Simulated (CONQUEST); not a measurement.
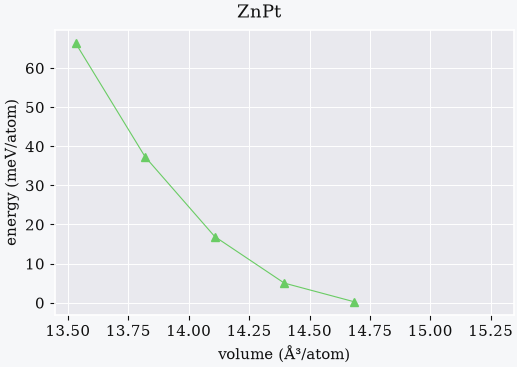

Plotted: energy against volume for ZnPt, space group P4/mmm (No. 123).

Starting cell:
```
CELL_PARAMETERS angstrom
2.86400 0.00000 0.00000
0.00000 2.86400 0.00000
0.00000 0.00000 3.51000
ATOMIC_POSITIONS crystal
Pt 0.00000 0.00000 0.00000
Zn 0.50000 0.50000 0.50000
```

Calculation (CONQUEST 1.3): DFT in numerical atomic orbitals with pseudopotentials, no spin polarisation; energies at scaled volumes of the given cell, shape and fractions fixed, counted from the fit's minimum, third-order Birch-Murnaghan fit. Level: PBE.

k mesh 9×9×8; occupations Fermi–Dirac; smearing width 0.05 eV; potentials PseudoDojo NC PBE; program settings basis DZP, grid points 32,32,36.

The points at volume 14.97 Å³/atom and 15.26 Å³/atom are left out of the plot. What values does the calculation give there?

```csv
volume (Å³/atom),energy (meV/atom)
14.97,1.62
15.26,8.42
```

Note: spin-orbit coupling left out, heavy elements; shape and atomic fractions are frozen while scaling, which makes layered, chain and framework solids too stiff.

Timing: the PBE equation of state behind this needed 8.8 min (wall time) on one thread of Intel Xeon Platinum 8488C (Sapphire Rapids). The host was shared with other jobs.
